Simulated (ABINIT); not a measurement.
# Phonon bands calculation, with input and output: Rb (part 1 of 3)

System: Rb (Im-3m, 1 atom in the cell).
Method: Kohn-Sham DFT of a periodic cell, PBEsol, PseudoDojo NC SR PBEsol v0.4.1 standard, no spin polarisation (ABINIT 10.8.3).

The structure derives from an entry of the Crystallography Open Database.

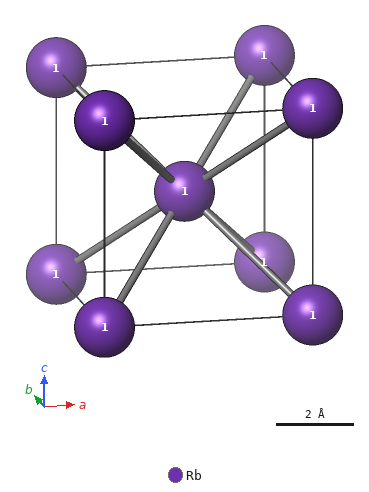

The structure (ball-and-stick view of the cell 2 times as large as that of the calculation, set on its symmetry axes, seen slightly off an axis; atoms are numbered from 1 in the order of the input). An atom can appear more than once, as a periodic image.

## Input
```
# Datasets
ndtset 4

# Pseudopotentials
pp_dirpath "./"
pseudos "Rb.upf"

# Structure
acell 3*1.0
rprim
    -5.2498773998     5.2498773998     5.2498773998
     5.2498773998    -5.2498773998     5.2498773998
     5.2498773998     5.2498773998    -5.2498773998
ntypat 1
znucl 37
natom 1
typat 1
chkprim 0
chksymtnons 0
tolsym 1.0e-6
xred
            0.0            0.0            0.0

# Plane-wave basis
ecut 23.0
ecutsm 0.5

# k points
ngkpt 8 8 8
nshiftk 1
shiftk 0.0 0.0 0.0

# Exchange and correlation
ixc -116133

# Bands and occupations
nband 13
occopt 4
tsmear 0.00734986

# SCF cycle
nstep 80

# Output
prteig 0
prtebands 0
prtwf 0
prtden 0
prtpot 0

# Dataset 1: ground state
kptopt1 1
tolvrs1 1.0e-15
prtwf1 1
tolwfr1 1.0e-14
nbdbuf1 4
nline1 6

# Dataset 2: response at q = 0 to atomic displacements
rfphon2 1
rfatpol2 1 1
rfdir2 1 1 1
getwfk2 1
kptopt2 2
nqpt2 1
qpt2 0.0 0.0 0.0
tolvrs2 1.0e-10

# Dataset 3: atomic displacements at q = 0.5 0.0 0.0
rfphon3 1
rfatpol3 1 1
rfdir3 1 1 1
getwfk3 1
kptopt3 3
nqpt3 1
qpt3 1/2 0.0 0.0
tolvrs3 1.0e-10

# Dataset 4: atomic displacements at q = 0.5 0.5 0.5
rfphon4 1
rfatpol4 1 1
rfdir4 1 1 1
getwfk4 1
kptopt4 3
nqpt4 1
qpt4 1/2 1/2 1/2
tolvrs4 1.0e-10
```

## File mrgddb.in
```
merged_DDB
Rb
4
runo_DS1_DDB
runo_DS2_DDB
runo_DS3_DDB
runo_DS4_DDB
```

## File anaddb.abi
```
ddb_filepath "merged_DDB"
output_file "anaddb.abo"
outdata_prefix "ana"
asr 2
chneut 0
dipdip 0
dieflag 0
enunit 0
ifcflag 1
brav 1
ngqpt 2 2 2
nqshft 1
q1shft 0.0 0.0 0.0
nqpath 6
ndivsm 6
qpath
     0.0000000000     0.0000000000     0.0000000000
     0.5000000000    -0.5000000000     0.5000000000
     0.0000000000     0.0000000000     0.5000000000
     0.0000000000     0.0000000000     0.0000000000
     0.2500000000     0.2500000000     0.2500000000
     0.5000000000    -0.5000000000     0.5000000000
prtdos 2
ng2qpt 20 20 20
dosdeltae 2.0e-5
```

Hardware: 4 threads of Arm Neoverse V1, 24 GiB of memory available, shared host.

Launch command:
```bash
mpirun --bind-to none -np 4 abinit run.abi > log 2>&1
mrgddb < mrgddb.in > mrgddb.log 2>&1
anaddb anaddb.abi > anaddb.log 2>&1
```

## Log
```
.Version 10.8.3 of ABINIT
 DATASET    1 : space group Im -3 m (#229); Bravais cI (body-center cubic)
================================================================================
 Values of the parameters that define the memory need for DATASET  1.
     intxc =       0    ionmov =       0      iscf =       7    lmnmax =       6
     lnmax =       6     mgfft =      40  mpssoang =       3    mqgrid =    3001
     natom =       1  nloc_mem =       1    nspden =       1   nspinor =       1
    nsppol =       1      nsym =      48    n1xccc =    2501    ntypat =       1
    occopt =       4   xclevel =       2
       mpw =        3067          nfft =       64000          nkpt =          29
================================================================================
================================================================================

 DATASET    2 : space group Im -3 m (#229); Bravais cI (body-center cubic)
================================================================================
 Values of the parameters that define the memory need for DATASET  2 (RF).
     intxc =       0      iscf =       7    lmnmax =       6     lnmax =       6
     mgfft =      40  mpssoang =       3    mqgrid =    3001     natom =       1
  nloc_mem =       1    nspden =       1   nspinor =       1    nsppol =       1
      nsym =      48    n1xccc =    2501    ntypat =       1    occopt =       4
   xclevel =       2
      nfft =       64000          nkpt =         260
================================================================================
================================================================================

 DATASET    3 : space group Im -3 m (#229); Bravais cI (body-center cubic)
================================================================================
 Values of the parameters that define the memory need for DATASET  3 (RF).
     intxc =       0      iscf =       7    lmnmax =       6     lnmax =       6
     mgfft =      40  mpssoang =       3    mqgrid =    3001     natom =       1
  nloc_mem =       1    nspden =       1   nspinor =       1    nsppol =       1
      nsym =      48    n1xccc =    2501    ntypat =       1    occopt =       4
   xclevel =       2
      nfft =       64000          nkpt =         512
================================================================================
================================================================================

 DATASET    4 : space group Im -3 m (#229); Bravais cI (body-center cubic)
================================================================================
 Values of the parameters that define the memory need for DATASET  4 (RF).
     intxc =       0      iscf =       7    lmnmax =       6     lnmax =       6
     mgfft =      40  mpssoang =       3    mqgrid =    3001     natom =       1
  nloc_mem =       1    nspden =       1   nspinor =       1    nsppol =       1
      nsym =      48    n1xccc =    2501    ntypat =       1    occopt =       4
   xclevel =       2
      nfft =       64000          nkpt =         512
================================================================================
================================================================================

--------------------------------------------------------------------------------
------------- Echo of variables that govern the present computation ------------
--------------------------------------------------------------------------------
 -outvars: echo values of preprocessed input variables --------
            acell      1.0000000000E+00  1.0000000000E+00  1.0000000000E+00 Bohr
              amu      8.54678000E+01
          chkprim           0
      chksymtnons           0
             ecut      2.30000000E+01 Hartree
           ecutsm      5.00000000E-01 Hartree
           getwfk1          0
           getwfk2          1
           getwfk3          1
           getwfk4          1
                       outvar_i_n : Printing only first  50 k-points.
              ixc     -116133
           jdtset        1    2    3    4
                       outvar_i_n : Printing only first  50 k-points.
           kptopt1          1
           kptopt2          2
           kptopt3          3
           kptopt4          3
         kptrlatt        8    0    0      0    8    0      0    0    8
          kptrlen      7.27444351E+01
            natom           1
            nband1         13
            nband2         13
            nband3         13
            nband4         13
           nbdbuf1          4
           nbdbuf2          2
           nbdbuf3          2
           nbdbuf4          2
           ndtset           4
            ngfft          40      40      40
             nkpt1         29
             nkpt2        260
             nkpt3        512
             nkpt4        512
            nline1          6
            nline2          4
            nline3          4
            nline4          4
             nqpt1          0
             nqpt2          1
             nqpt3          1
             nqpt4          1
            nstep          80
             nsym          48
           ntypat           1
                       prtocc : prtvol=0, do not print more k-points.
                       prtocc : prtvol=0, do not print more k-points.
                       prtocc : prtvol=0, do not print more k-points.
           occopt           4
        optdriver1          0
        optdriver2          1
        optdriver3          1
        optdriver4          1
           prtden           0
        prtebands           0
           prteig           0
            prtwf1          1
            prtwf2          0
            prtwf3          0
            prtwf4          0
              qpt1     0.00000000E+00  0.00000000E+00  0.00000000E+00
              qpt2     0.00000000E+00  0.00000000E+00  0.00000000E+00
              qpt3     5.00000000E-01  0.00000000E+00  0.00000000E+00
              qpt4     5.00000000E-01  5.00000000E-01  5.00000000E-01
           rfphon1          0
           rfphon2          1
           rfphon3          1
           rfphon4          1
            rprim     -5.2498773998E+00  5.2498773998E+00  5.2498773998E+00
                       5.2498773998E+00 -5.2498773998E+00  5.2498773998E+00
                       5.2498773998E+00  5.2498773998E+00 -5.2498773998E+00
          spgroup         229
           tolsym      1.00000000E-06
           tolvrs1     1.00000000E-15
           tolvrs2     1.00000000E-10
           tolvrs3     1.00000000E-10
           tolvrs4     1.00000000E-10
           tolwfr1     1.00000000E-14
           tolwfr2     0.00000000E+00
           tolwfr3     0.00000000E+00
           tolwfr4     0.00000000E+00
           tsmear      7.34986000E-03 Hartree
            typat      1
                       outvars : Printing only first  50 k-points.
            znucl       37.00000

================================================================================

 chkinp: Checking input parameters for consistency, jdtset=   1.

 chkinp: Checking input parameters for consistency, jdtset=   2.

 chkinp: Checking input parameters for consistency, jdtset=   3.

 chkinp: Checking input parameters for consistency, jdtset=   4.

================================================================================
== DATASET  1 ==================================================================

--- !DatasetInfo
iteration_state: {dtset: 1, }
dimensions: {natom: 1, nkpt: 29, mband: 13, nsppol: 1, nspinor: 1, nspden: 1, mpw: 3067, }
cutoff_energies: {ecut:  23.0, pawecutdg:  -1.0, }
electrons: {nelect:   9.00000000E+00, charge:   0.00000000E+00, occopt:   4.00000000E+00, tsmear:   7.34986000E-03, }
meta: {optdriver: 0, ionmov: 0, optcell: 0, iscf: 7, paral_kgb: 0, }
...

 Real(R)+Recip(G) space primitive vectors, cartesian coordinates (Bohr,Bohr^-1):
 R(1)= -5.2498774  5.2498774  5.2498774  G(1)=  0.0000000  0.0952403  0.0952403
 R(2)=  5.2498774 -5.2498774  5.2498774  G(2)=  0.0952403  0.0000000  0.0952403
 R(3)=  5.2498774  5.2498774 -5.2498774  G(3)=  0.0952403  0.0952403  0.0000000
 Unit cell volume ucvol=  5.7877195E+02 bohr^3
 Angles (23,13,12)=  1.09471221E+02  1.09471221E+02  1.09471221E+02 degrees

 getcut: wavevector=  0.0000  0.0000  0.0000  ngfft=  40  40  40
         ecut(hartree)=     23.000   => boxcut(ratio)=   2.03888

--- Pseudopotential description ------------------------------------------------
- pspini: atom type   1  psp file is ./Rb.upf
  37.00000   9.00000  180301                  znucl, zion, pspdat
12 -116133 2 -1 2280                          pspcod,pspxc,lmax,lloc,mmax
     nproj     2     2     2

   3.10356095E+02                                ecore*ucvol(ha*bohr**3)
--------------------------------------------------------------------------------

================================================================================

--- !BeginCycle
iteration_state: {dtset: 1, }
solver: {iscf: 7, nstep: 80, nline: 6, wfoptalg: 0, }
tolerances: {tolwfr: 1.00E-14, tolvrs: 1.00E-15, }
...

     iter   Etot(hartree)      deltaE(h)  residm     vres2
 ETOT  1  -27.039146209093    -2.704E+01 8.110E-03 8.609E-01
 ETOT  2  -27.044063135300    -4.917E-03 1.973E-08 2.773E-02
 ETOT  3  -27.044065435568    -2.300E-06 8.855E-08 1.226E-03
 ETOT  4  -27.044065658485    -2.229E-07 7.225E-09 1.872E-04
 ETOT  5  -27.044065663390    -4.904E-09 4.677E-10 3.061E-05
 ETOT  6  -27.044065665075    -1.686E-09 1.678E-10 1.026E-07
 ETOT  7  -27.044065665086    -1.056E-11 4.642E-13 4.746E-10
 ETOT  8  -27.044065665085     8.562E-13 9.876E-15 1.196E-11
 ETOT  9  -27.044065665085     2.842E-14 9.613E-15 7.052E-13
 ETOT 10  -27.044065665087    -1.894E-12 9.731E-15 4.570E-14
 ETOT 11  -27.044065665086     4.192E-13 9.726E-15 4.481E-16

 At SCF step   11  max residual=  9.73E-15 < tolwfr=  1.00E-14 AND vres2   =  4.48E-16 < tolvrs=  1.00E-15 =>converged.

 Cartesian components of stress tensor (hartree/bohr^3)
  sigma(1 1)= -9.81314640E-07  sigma(3 2)=  0.00000000E+00
  sigma(2 2)= -9.81314640E-07  sigma(3 1)=  0.00000000E+00
  sigma(3 3)= -9.81314640E-07  sigma(2 1)=  0.00000000E+00

--- !ResultsGS
iteration_state: {dtset: 1, }
comment   : Summary of ground state results
lattice_vectors:
- [ -5.2498774,   5.2498774,   5.2498774, ]
- [  5.2498774,  -5.2498774,   5.2498774, ]
- [  5.2498774,   5.2498774,  -5.2498774, ]
lattice_lengths: [   9.09305,    9.09305,    9.09305, ]
lattice_angles: [109.471, 109.471, 109.471, ] # degrees, (23, 13, 12)
lattice_volume:   5.7877195E+02
convergence: {deltae:  4.192E-13, res2:  4.481E-16, residm:  9.726E-15, diffor: null, }
etotal    :  -2.70440657E+01
entropy   :   0.00000000E+00
fermie    :   2.09028779E-02
cartesian_stress_tensor: # hartree/bohr^3
- [ -9.81314640E-07,   0.00000000E+00,   0.00000000E+00, ]
- [  0.00000000E+00,  -9.81314640E-07,   0.00000000E+00, ]
- [  0.00000000E+00,   0.00000000E+00,  -9.81314640E-07, ]
pressure_GPa:   2.8871E-02
xred      :
- [  0.0000E+00,   0.0000E+00,   0.0000E+00, Rb]
cartesian_forces: # hartree/bohr
- [ -0.00000000E+00,  -0.00000000E+00,  -0.00000000E+00, ]
force_length_stats: {min:   0.00000000E+00, max:   0.00000000E+00, mean:   0.00000000E+00, }
...

 Integrated electronic density in atomic spheres:
 ------------------------------------------------
 Atom  Sphere_radius  Integrated_density
    1        2.00000          6.01229326
================================================================================

 ----iterations are completed or convergence reached----

 Mean square residual over all n,k,spin=   50.548E-16; max=  97.259E-16
 reduced coordinates (array xred) for    1 atoms
       0.000000000000      0.000000000000      0.000000000000
 rms dE/dt=  0.0000E+00; max dE/dt=  0.0000E+00; dE/dt below (all hartree)
    1       0.000000000000      0.000000000000      0.000000000000

 cartesian coordinates (angstrom) at end:
    1      0.00000000000000     0.00000000000000     0.00000000000000

 cartesian forces (hartree/bohr) at end:
    1     -0.00000000000000    -0.00000000000000    -0.00000000000000
 frms,max,avg= 0.0000000E+00 0.0000000E+00   0.000E+00  0.000E+00  0.000E+00 h/b

 cartesian forces (eV/Angstrom) at end:
    1     -0.00000000000000    -0.00000000000000    -0.00000000000000
 frms,max,avg= 0.0000000E+00 0.0000000E+00   0.000E+00  0.000E+00  0.000E+00 e/A
 length scales=  1.000000000000  1.000000000000  1.000000000000 bohr
              =  0.529177210544  0.529177210544  0.529177210544 angstroms
 Fermi (or HOMO) energy (hartree) =   0.02090   Average Vxc (hartree)=  -0.21154
 Eigenvalues (hartree) for nkpt=  29  k points:
 kpt#   1, nband= 13, wtk=  0.00195, kpt=  0.0000  0.0000  0.0000 (reduced coord)
  -1.03949   -0.45286   -0.45286   -0.45286   -0.05561    0.15723    0.15723    0.15723
   0.19359    0.19359    0.27252    0.27252    0.27252
      occupation numbers for kpt#   1
   2.00000    2.00000    2.00000    2.00000    2.00000    0.00000    0.00000    0.00000
   0.00000    0.00000    0.00000    0.00000    0.00000
 prteigrs : prtvol=0 or 1, do not print more k-points.

--- !EnergyTerms
iteration_state     : {dtset: 1, }
comment             : Components of total free energy in Hartree
kinetic             :  7.20364878815020E+00
hartree             :  6.93128658471879E+00
xc                  : -6.95706412518900E+00
Ewald energy        : -1.40373711118220E+01
psp_core            :  5.36232093931648E-01
local_psp           : -1.95845285239197E+01
non_local_psp       : -1.13607999117328E+00
internal            : -2.70438762853034E+01
'-kT*entropy'       : -1.89379783041510E-04
total_energy        : -2.70440656650864E+01
total_energy_eV     : -7.35906516474340E+02
band_energy         : -4.81438122801245E+00
...

 Cartesian components of stress tensor (hartree/bohr^3)
  sigma(1 1)= -9.81314640E-07  sigma(3 2)=  0.00000000E+00
  sigma(2 2)= -9.81314640E-07  sigma(3 1)=  0.00000000E+00
  sigma(3 3)= -9.81314640E-07  sigma(2 1)=  0.00000000E+00

-Cartesian components of stress tensor (GPa)         [Pressure=  2.8871E-02 GPa]
- sigma(1 1)= -2.88712735E-02  sigma(3 2)=  0.00000000E+00
- sigma(2 2)= -2.88712735E-02  sigma(3 1)=  0.00000000E+00
- sigma(3 3)= -2.88712735E-02  sigma(2 1)=  0.00000000E+00

================================================================================
== DATASET  2 ==================================================================

--- !DatasetInfo
iteration_state: {dtset: 2, }
dimensions: {natom: 1, nkpt: 260, mband: 13, nsppol: 1, nspinor: 1, nspden: 1, mpw: 3067, }
cutoff_energies: {ecut:  23.0, pawecutdg:  -1.0, }
electrons: {nelect:   9.00000000E+00, charge:   0.00000000E+00, occopt:   4.00000000E+00, tsmear:   7.34986000E-03, }
meta: {optdriver: 1, rfphon: 1, }
...

 mkfilename : getwfk/=0, take file _WFK from output of DATASET   1.

 Real(R)+Recip(G) space primitive vectors, cartesian coordinates (Bohr,Bohr^-1):
 R(1)= -5.2498774  5.2498774  5.2498774  G(1)=  0.0000000  0.0952403  0.0952403
 R(2)=  5.2498774 -5.2498774  5.2498774  G(2)=  0.0952403  0.0000000  0.0952403
 R(3)=  5.2498774  5.2498774 -5.2498774  G(3)=  0.0952403  0.0952403  0.0000000
 Unit cell volume ucvol=  5.7877195E+02 bohr^3
 Angles (23,13,12)=  1.09471221E+02  1.09471221E+02  1.09471221E+02 degrees
 setup1 : take into account q-point for computing boxcut.

 getcut: wavevector=  0.0000  0.0000  0.0000  ngfft=  40  40  40
         ecut(hartree)=     23.000   => boxcut(ratio)=   2.03888
```

The ABINIT run behind this needed 5.9 min of wall time on 4 MPI ranks of Arm Neoverse V1. The machine was shared, so the time is rough.
